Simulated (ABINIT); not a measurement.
# CsPbCl3 (Pm-3m): Bethe-Salpeter spectra with ABINIT

Aim: follow the lowest exciton of CsPbCl3 (Pm-3m) as the mesh is refined.

Method: PBE and many-body steps on it, plane waves, in ABINIT 10.8.3.

## 1. Set-up

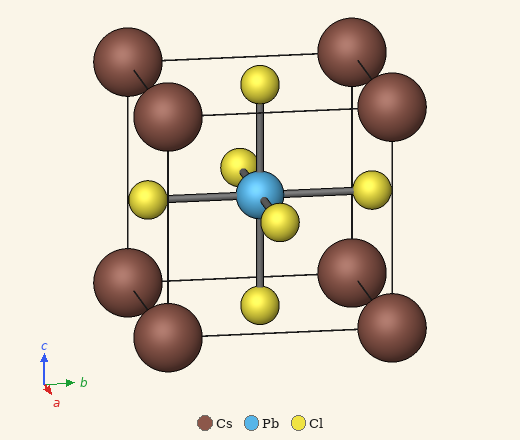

The starting structure, seen slightly off an axis (caesium brown, lead blue, chlorine yellow). Some periodic images of atoms are drawn too.

The cell and positions come from the Crystallography Open Database and are kept as given unless a step says otherwise. Spin-orbit coupling is left out unless a step names it.

## 2. Empty states on the mesh, 2×2×2 mesh, 257 bands

This step: ABINIT 10.8.3; DFT, PBE, plane waves, norm-conserving pseudopotentials.

The sums over transitions need many empty states on a uniform mesh; this step solves for them.

run.abi reads:

```
acell 3*1.0 Angstrom
rprim 
  5.605000000000 0.000000000000 0.000000000000
  0.000000000000 5.605000000000 0.000000000000
  0.000000000000 0.000000000000 5.605000000000
ntypat 3
znucl 55 82 17
natom 5
typat 1 2 3 3 3
xred 
  0.000000000000 0.000000000000 0.000000000000
  0.500000000000 0.500000000000 0.500000000000
  0.500000000000 0.500000000000 0.000000000000
  0.000000000000 0.500000000000 0.500000000000
  0.500000000000 0.000000000000 0.500000000000
pp_dirpath "pseudos"
pseudos "Cs.upf, Pb.upf, Cl.upf"
ecut 32
ngkpt 2 2 2
nshiftk 1
shiftk 0 0 0
kptopt 1
chksymbreak 0
iscf -2
irdden 1
istwfk *1
nband 257
nbdbuf 22
tolwfr 1e-09
nstep 60
prtvol 0
indata_prefix "in"
outdata_prefix "out"
tmpdata_prefix "tmp"
```

Launch:

```sh
> OMP_NUM_THREADS=1 mpirun -n 4 abinit run.abi > log
```

Numbers of over 12 decimals in the logs are rounded to 6 here.

What it wrote:

```text
.Version 10.8.3 of ABINIT. v10.8.2 released Aug 2026.

 Symmetries : space group Pm -3 m (#221); Bravais cP (primitive cubic)
[... echo of the input left out ...]
== DATASET  1 ==================================================================
-   mpi_nproc: 4, omp_nthreads: 1 (-1 if OMP is not activated)

--- !DatasetInfo
iteration_state: {dtset: 1, }
dimensions: {natom: 5, nkpt: 4, mband: 257, nsppol: 1, nspinor: 1, nspden: 1, mpw: 10280, }
cutoff_energies: {ecut:  32.0, pawecutdg:  -1.0, }
[...]
2.32703    2.33524    2.33526    2.33583    2.33584    2.33594    2.33660    2.33662
   2.33674    2.34082    2.34104    2.34174    2.34899    2.34905    2.34957    2.35062
   2.35098
 prteigrs : prtvol=0 or 1, do not print more k-points.

== END DATASET(S) ==============================================================
================================================================================

 -outvars: echo values of variables after computation  --------
            nband         257
             nkpt           4
          spgroup         221
 [... the other variables as echoed above ...]

 Calculation completed.
```

Run time: 2.2 min. Hardware: 4 MPI ranks of Arm Neoverse V2, shared host; peak memory 0.5 GiB; 8.8 min of CPU time.

Numbers from this step:

```yaml
gap: 1.932 eV
k_of_the_valence_top: 0.5, 0.5, 0.5
k_of_the_conduction_bottom: 0.5, 0.5, 0.5
least_direct_gap: 1.932 eV
k_points_computed: 4
lowest_point_of_the_top_converged_band_above_the_valence_top: 58.2609 eV
```

On this mesh the gap is 1.932 eV.

The density comes from a self-consistent run that is not shown.

## 3. Screening, 2×2×2 mesh, 235 bands, screening to 130.6 eV

The RPA dielectric matrix is built and inverted for each q.

This step: RPA screening on PBE, plane waves, norm-conserving pseudopotentials.

Changes to run.abi since step 2:

```diff
@@ -23,10 +23,11 @@
 chksymbreak 0
-iscf -2
-irdden 1
 istwfk *1
-nband 257
-nbdbuf 22
-tolwfr 1e-09
-nstep 60
-prtvol 0
+occopt 1
+irdwfk 1
+optdriver 3
+nband 235
+ecuteps 4.8
+inclvkb 2
+awtr 1
+symchi 1
 indata_prefix "in"
```

What it wrote:

```text
.Version 10.8.3 of ABINIT. v10.8.2 released Aug 2026.

 Symmetries : space group Pm -3 m (#221); Bravais cP (primitive cubic)
[... echo of the input left out ...]
== DATASET  1 ==================================================================
-   mpi_nproc: 4, omp_nthreads: 1 (-1 if OMP is not activated)

--- !DatasetInfo
iteration_state: {dtset: 1, }
dimensions: {natom: 5, nkpt: 4, mband: 235, nsppol: 1, nspinor: 1, nspden: 1, mpw: 10280, }
cutoff_energies: {ecut:  32.0, pawecutdg:  -1.0, }
[...]
--------------------------------------------------------------------------------
[... chi0 elements left out ...]
 For q-point:  0.000010 0.000020 0.000030
  dielectric constant =   7.2240
  dielectric constant without local fields =   8.2197

  Average fulfillment of the sum rule on Im[epsilon] for q-point    1 :     71.81  [%]
[... wings left out ...]
  q-point number  2        q = ( 0.500000, 0.000000, 0.000000) [r.l.u.]
--------------------------------------------------------------------------------
[... chi0 elements left out ...]
  Average fulfillment of the sum rule on Im[epsilon] for q-point    2 :     77.30  [%]

 [... 2 further q-points ...]
```

Elapsed: 75 s, on 4 MPI ranks; peak memory 2.2 GiB.

Numbers from this step:

| Item | Value |
| --- | --- |
| ε∞ with local fields, on this mesh, along the program's q direction | 7.224 |
| the same without local fields | 8.220 |
| plasma frequency | 20.18 eV |
| plane waves in the screening matrix | 619 |

Local fields lower ε∞ by 12 %. On a Γ-centred mesh this coarse the value itself is usually too large, while a short band sum pulls it down.

## 4. Self-energy, 2×2×2 mesh, 235 bands, screening to 130.6 eV

The self-energy is evaluated for the states that the input lists, and the levels follow from it, in one-shot runs by the linearised quasiparticle equation.

This step: G0W0 on PBE, plane waves, norm-conserving pseudopotentials.

Changes to run.abi since step 3:

```diff
@@ -26,8 +26,17 @@
 irdwfk 1
-optdriver 3
+optdriver 4
 nband 235
+gwcalctyp 0
+ecutsigx 32
+symsigma 1
+nkptgw 2
+kptgw 
+  0.5000000000 0.5000000000 0.5000000000
+  0.0000000000 0.0000000000 0.0000000000
+bdgw 
+  23 29
+  24 29
 ecuteps 4.8
-inclvkb 2
-awtr 1
-symchi 1
+irdscr 1
+ppmodel 1
 indata_prefix "in"
```

What it wrote:

```text
.Version 10.8.3 of ABINIT. v10.8.2 released Aug 2026.

 Symmetries : space group Pm -3 m (#221); Bravais cP (primitive cubic)
[... echo of the input left out ...]
== DATASET  1 ==================================================================
-   mpi_nproc: 4, omp_nthreads: 1 (-1 if OMP is not activated)

--- !DatasetInfo
iteration_state: {dtset: 1, }
dimensions: {natom: 5, nkpt: 4, mband: 235, nsppol: 1, nspinor: 1, nspden: 1, mpw: 10280, }
cutoff_energies: {ecut:  32.0, pawecutdg:  -1.0, }
[...]
Band     E0 <VxcDFT>   SigX SigC(E0)      Z dSigC/dE  Sig(E)    E-E0       E
[...]
28   7.070  -6.633  -2.878  -3.238   0.843  -0.186  -6.197   0.436   7.506
       29   7.070  -6.633  -2.878  -3.238   0.843  -0.186  -6.197   0.436   7.506

== END DATASET(S) ==============================================================
================================================================================

 -outvars: echo values of variables after computation  --------
           etotal      0.0000000000E+00
            nband         235
             nkpt           4
          spgroup         221
 [... the other variables as echoed above ...]

 Calculation completed.
```

Run time: 48 s. Hardware: 4 MPI ranks; peak memory 2.1 GiB; 3.2 min of CPU time.

This step gave:

```
G0W0 gap on the points computed              : 3.208 eV
starting gap on the mesh                     : 1.932 eV
k of the valence top                         : 0.5, 0.5, 0.5
k of the conduction bottom                   : 0.5, 0.5, 0.5
least direct G0W0 gap on the computed points : 3.208 eV
```

The gap on the mesh goes from 1.93 eV to 3.21 eV, a correction of +1.28 eV.

The gap opens by 1.276 eV; the next steps shift the empty bands rigidly by 1.276 eV.

## 5. Dielectric constant by perturbation theory

The response to a uniform field gives ε∞, a yardstick for the screening that GW builds on its mesh.

This step: DFT, PBE, linear response to an electric field, plane waves, norm-conserving pseudopotentials.

Changes to run.abi since step 4:

```diff
@@ -18,25 +18,31 @@
 ecut 32
-ngkpt 2 2 2
+ngkpt 4 4 4
 nshiftk 1
-shiftk 0 0 0
-kptopt 1
+shiftk 0.5 0.5 0.5
 chksymbreak 0
+ndtset 3
+nband 26
+occopt 1
 istwfk *1
-occopt 1
-irdwfk 1
-optdriver 4
-nband 235
-gwcalctyp 0
-ecutsigx 32
-symsigma 1
-nkptgw 2
-kptgw 
-  0.5000000000 0.5000000000 0.5000000000
-  0.0000000000 0.0000000000 0.0000000000
-bdgw 
-  23 29
-  24 29
-ecuteps 4.8
-irdscr 1
-ppmodel 1
+nstep 60
+tolwfr1 1e-18
+iscf2 -3
+rfelfd2 2
+kptopt2 2
+getwfk2 1
+tolwfr2 1e-18
+rfelfd3 3
+kptopt3 2
+getwfk3 1
+getddk3 2
+tolvrs3 1e-08
+rfdir 1 1 1
+nqpt2 1
+nqpt3 1
+qpt 0 0 0
+prtwf3 0
+prtden 0
+optforces1 0
+optstress1 0
+kptopt1 1
 indata_prefix "in"
```

What it wrote:

```text
.Version 10.8.3 of ABINIT. v10.8.2 released Aug 2026.

 DATASET    1 : space group Pm -3 m (#221); Bravais cP (primitive cubic)
[... echo of the input left out ...]
== DATASET  1 ==================================================================
-   mpi_nproc: 4, omp_nthreads: 1 (-1 if OMP is not activated)

--- !DatasetInfo
iteration_state: {dtset: 1, }
dimensions: {natom: 5, nkpt: 4, mband: 26, nsppol: 1, nspinor: 1, nspden: 1, mpw: 10280, }
cutoff_energies: {ecut:  32.0, pawecutdg:  -1.0, }
[...]
(from electric field response)
   if specified in the inputs, charge neutrality has been imposed
     j1       j2             matrix element
  dir pert dir pert     real part    imaginary part

[...]
2    5   3    7         0.0000000000         0.0000000000
   3    5   3    7        -0.8907076640         0.0000000000

== END DATASET(S) ==============================================================
================================================================================

 -outvars: echo values of variables after computation  --------
          spgroup         221
 [... the other variables as echoed above ...]

 Calculation completed.
```

The job ended after 7 min (4 MPI ranks; peak memory 0.87 GiB; 28 min of CPU time).

The field response gives a mean ε∞ of 3.43, which the model screening below takes as its input.

## 6. Excitons

Optical absorption needs the electron-hole interaction, solved here in a basis of vertical transitions on the mesh.

This step: Bethe-Salpeter equation on PBE with a scissors shift, plane waves, norm-conserving pseudopotentials.

Changes to run.abi since step 5:

```diff
@@ -18,31 +18,25 @@
 ecut 32
-ngkpt 4 4 4
+ngkpt 2 2 2
 nshiftk 1
-shiftk 0.5 0.5 0.5
+shiftk 0 0 0
+kptopt 1
 chksymbreak 0
-ndtset 3
-nband 26
+istwfk *1
 occopt 1
-istwfk *1
-nstep 60
-tolwfr1 1e-18
-iscf2 -3
-rfelfd2 2
-kptopt2 2
-getwfk2 1
-tolwfr2 1e-18
-rfelfd3 3
-kptopt3 2
-getwfk3 1
-getddk3 2
-tolvrs3 1e-08
-rfdir 1 1 1
-nqpt2 1
-nqpt3 1
-qpt 0 0 0
-prtwf3 0
-prtden 0
-optforces1 0
-optstress1 0
-kptopt1 1
+irdwfk 1
+optdriver 99
+bs_calctype 1
+mbpt_sciss 1.276 eV
+bs_loband 25
+nband 29
+bs_exchange_term 1
+bs_coulomb_term 11
+bs_coupling 0
+bs_algorithm 1
+bs_freq_mesh 0 6 0.05 eV
+zcut 0.1 eV
+ecuteps 3
+ecutwfn 16
+inclvkb 2
+irdscr 1
 indata_prefix "in"
```

What it wrote:

```text
.Version 10.8.3 of ABINIT. v10.8.2 released Aug 2026.

 Symmetries : space group Pm -3 m (#221); Bravais cP (primitive cubic)
[... echo of the input left out ...]
== DATASET  1 ==================================================================
-   mpi_nproc: 4, omp_nthreads: 1 (-1 if OMP is not activated)

--- !DatasetInfo
iteration_state: {dtset: 1, }
dimensions: {natom: 5, nkpt: 4, mband: 29, nsppol: 1, nspinor: 1, nspden: 1, mpw: 3695, }
cutoff_energies: {ecut:  16.0, pawecutdg:  -1.0, }
electrons: {nelect:   5.20000000E+01, charge:   0.00000000E+00, occopt:   1.00000000E+00, tsmear:   1.00000000E-02, }

 Exciton: Calculation of dielectric properties by solving the Bethe-Salpeter equation
 in frequency domain and reciprocal space on a transitions basis set.
 Based on a program developed by L. Reining, V. Olevano, F. Sottile,
 S. Albrecht, and G. Onida. Incorporated in ABINIT by M. Giantomassi.

.Using double precision arithmetic ; gwpc =  8

[... cell and pseudopotentials left out ...]
--------------------------------------------------------------------------------

 ==== K-mesh for the wavefunctions ====
 Number of points in the irreducible wedge :     4
[... list of points left out ...]
 Together with 48 symmetry operations and time-reversal symmetry
 yields     8 points in the full Brillouin Zone.

 ==== Q-mesh for the screening function ====
 Number of points in the irreducible wedge :     4
[... list of points left out ...]
 Together with 48 symmetry operations and time-reversal symmetry
 yields     8 points in the full Brillouin Zone.

 vcoul_init : cutoff-mode = AUXILIARY_FUNCTION
 q-points for optical limit:   1
     1)      0.000010    0.000020    0.000030
 setmesh: FFT mesh size selected  =    27x   27x   27
          total number of points  =        19683

 ==== Fundamental parameters for the solution of the Bethe-Salpeter equation: ====
 Algorithm: Direct diagonalization.
 Dimension of the v, W matrices,  npweps  = 305
 Cutoff for the wavefunctions,    npwwfn  = 3695
 Number of k-points in the IBZ,   nkibz   = 4
 Highest empty band included,     nband   = 29
 === Spin UP ===
 Number of resonant transitions          48
 Lowest occupied state                   25
 Highest occupied state                  26
 Lowest unoccupied state                 27
 Highest unoccupied state                29
 Minimum frequency [eV]           Emin    =   0.00
 Maximum frequency [eV]           Emax    =   6.00
 Frequency step [eV]              dE      =   0.05
 Lorentzian broadening [eV]       eta     =   0.10
 RPA L0 with KS energies and KS wavefunctions
 Scissors operator energy [eV] =          1.28
 Local fields effects (v term) included
 Excitonic effects (W term) included
 Full W_GG' included
 W is read from an external SCR file
 Resonant-only calculation (Hermitian case)

 Calculating epsilon_Macro(q-->0,w), along the following directions:
 q = (  1.685756  0.000000  0.000000) [r.l.u.]
 q = (  0.000000  1.685756  0.000000) [r.l.u.]
 q = (  0.000000  0.000000  1.685756) [r.l.u.]
 q = (  1.685756  0.000000  0.000000) [r.l.u.]
 q = (  0.000000  1.685756  0.000000) [r.l.u.]
 q = (  0.000000  0.000000  1.685756) [r.l.u.]
 Number of electrons calculated from density =   51.9563; Expected =   52.0000
 average of density, n =  0.043723
 r_s =    1.7609
 omega_plasma =   20.1703 [eV]

. Writing resonant excitonic Hamiltonian on file out_BSR; file size=   0.00 [Gb].
 Direct diagonalization of the resonant excitonic Hamiltonian, Matrix size= 48
. Using LAPACK sequential version.
 Excitonic eigenvalues in eV up to n=   32
   2.62059   2.62059   2.62060   3.99530   3.99532   3.99542   4.22170   4.22183
   4.22191   4.88548   4.89335   4.90625   5.50848   5.50883   5.50888   5.54951
   5.55064   5.55760   5.61270   5.62480   5.63119   6.49533   6.49687   6.49871
   6.56886   6.56902   6.56921   6.74341   6.74349   7.23731   7.23978   7.24056

 First excitonic eigenvalue=    2.62 [eV]
 Last  excitonic eigenvalue=    8.73 [eV]

 GW  direct gap       3.21  0.00 [eV]
 EXC direct gap       2.62  0.00 [eV]
 EXC binding energy   0.59  0.00 [eV]

 Excitonic eigenvalues up to the GW energy gap [eV]
  1 (  2.62  0.00)
  2 (  2.62  0.00)
  3 (  2.62  0.00)

 Macroscopic dielectric function:
 omega [eV] <KS_RPA_nlf>  <GW_RPA_nlf>  <BSE>
   0.0000   5.8402   0.0000   4.2575   0.0000   5.3704   0.0000
   0.0500   5.8423   0.0084   4.2580   0.0022   5.3717   0.0052
   0.1000   5.8485   0.0168   4.2596   0.0043   5.3755   0.0104
   0.1500   5.8589   0.0253   4.2623   0.0065   5.3820   0.0156
   0.2000   5.8736   0.0340   4.2661   0.0087   5.3911   0.0209
   0.2500   5.8926   0.0429   4.2710   0.0109   5.4028   0.0263
   0.3000   5.9162   0.0522   4.2769   0.0131   5.4172   0.0318
   0.3500   5.9444   0.0618   4.2840   0.0154   5.4344   0.0374
   0.4000   5.9774   0.0719   4.2922   0.0177   5.4544   0.0432
   0.4500   6.0156   0.0826   4.3016   0.0200   5.4773   0.0491

 Writing KS-RPA macroscopic dielectric function without local fields to file: out_RPA_NLF_MDF
 Writing GW-RPA macroscopic dielectric function without local fields to file: out_GW_NLF_MDF
 Writing EXC Macroscopic dielectric function to file: out_EXC_MDF

== END DATASET(S) ==============================================================
================================================================================

 -outvars: echo values of variables after computation  --------
           etotal      0.0000000000E+00
            nband          29
             nkpt           4
          spgroup         221
 [... the other variables as echoed above ...]

 Calculation completed.
```

It took 4.3 s on 4 MPI ranks; peak memory 0.5 GiB; 17 s of CPU time.

Numbers from this step:

```yaml
direct_gap_of_the_transition_levels: 3.208 eV
transitions_in_the_window: 48
first_strong_exciton_over_a_fiftieth_of_the_strongest_listed: 2.621 eV
lowest_state: 2.621 eV
binding_of_the_lowest_state_below_the_direct_gap: 0.5874 eV
coulomb_term_of_one_mesh_cell: 0.5050 eV
```

The binding is 1.2 times the screened Coulomb term of one mesh cell (0.50 eV), so it is not shown settled.

The lowest state lies at 2.621 eV, 0.587 eV under the direct gap.

Lines within 3 meV are set at the lowest of them, and the highest group, which the list may cut short, is left out; lines within 3 meV are set at the lowest of them, and the highest group, which the list may cut short, is left out. Exciton lines, with heights relative to the strongest:

```tsv
position (eV)	lines merged	oscillator strength, relative
2.621	3	100
3.995	3	48
4.222	3	0.0
4.886	1	0.8
4.893	1	1.2
4.906	1	1.2
```

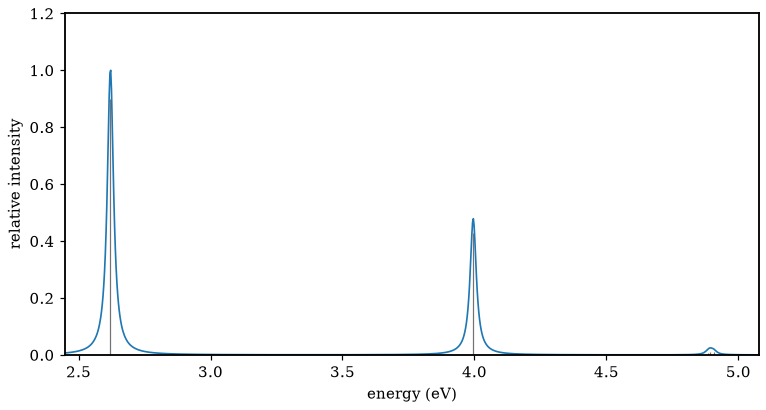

The exciton spectrum, broadened with Lorentzians of width 0.029 eV; bars mark the lines.

The ε₂ has structure finer than the step of the table below, so its rows give means over 0.25 eV, whole bins alone (the curve runs from 0 to 5.95 eV). Peaks (eV: height): BSE 2.600: 38.7, 4.000: 19.4, 5.500: 6.53; no electron-hole interaction 3.200: 23.7, 4.600: 27.0; Kohn-Sham, no shift 1.950: 23.1, 3.350: 26.9, 4.700: 15.3.

Mean over the three Cartesian directions of q; broadening 0.1 eV; transition window only. Limits: finite bands, cutoff and mesh; no spin-orbit coupling; coarse k mesh; exciton not shown settled in the k mesh. Table of ε₂ by photon energy; means over each step:

```tsv
photon energy (eV)	BSE	no electron-hole interaction	Kohn-Sham, no shift
0.25	0.0264	0.0109	0.0433
0.50	0.0556	0.0225	0.0949
0.75	0.0912	0.0355	0.168
1.00	0.139	0.0511	0.291
1.25	0.210	0.0707	0.556
1.50	0.327	0.0974	1.39
1.75	0.552	0.136	7.39
2.00	1.10	0.197	15.0
2.25	3.14	0.306	2.74
2.50	19.7	0.542	1.16
2.75	18.6	1.26	1.19
3.00	3.13	5.95	2.80
3.25	1.39	16.1	16.1
3.50	1.34	3.23	9.96
3.75	3.78	1.22	1.95
4.00	13.7	1.16	1.31
4.25	3.41	2.45	1.53
4.50	1.03	14.1	3.86
4.75	1.06	12.1	10.8
5.00	1.20	2.18	2.25
5.25	1.32	1.29	0.699
5.50	4.77	1.54	0.454
5.75	1.50	3.19	0.862
```

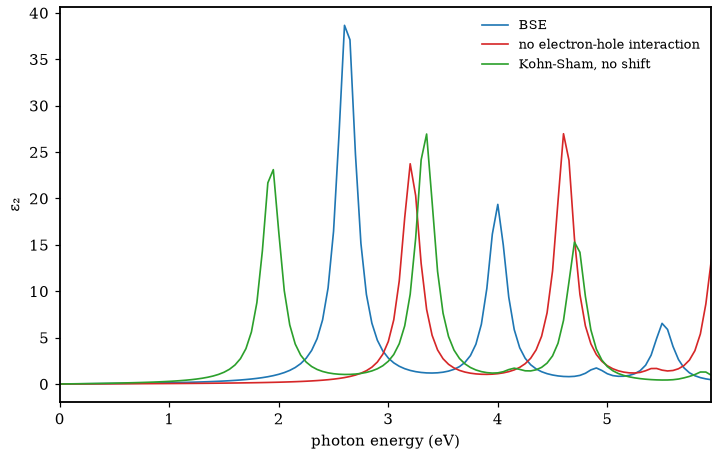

ε₂, plotted against photon energy.

(Part 1 of 3 ends here.)

[Paths, hosts, dates, memory and timing lines, banners, echoed tables and standing remarks are left out of the program output.]

[Logs are printed without paths, hosts, clocks, repeated set-up lines and the standing remarks that a program may print on its own settings, such as how far it seeks lower states.]

[Runs of the session that timed out or met a known fault of the program may be left out.]

[Hosts, paths, dates, database ids (printed as entryN), source tags and the programs' standing remarks are cut or masked in the printed files.]

[G0W0 gaps are taken among the corrected bands and points alone; a level outside them can change the order at an edge.]

[Where the unnamed code stands beside ABINIT at settings called matched, ABINIT's density can come from a denser mesh and the files from another edition; pairs whose starting gaps differed by over 0.03 eV were left out, so agreement reads better than it is.]
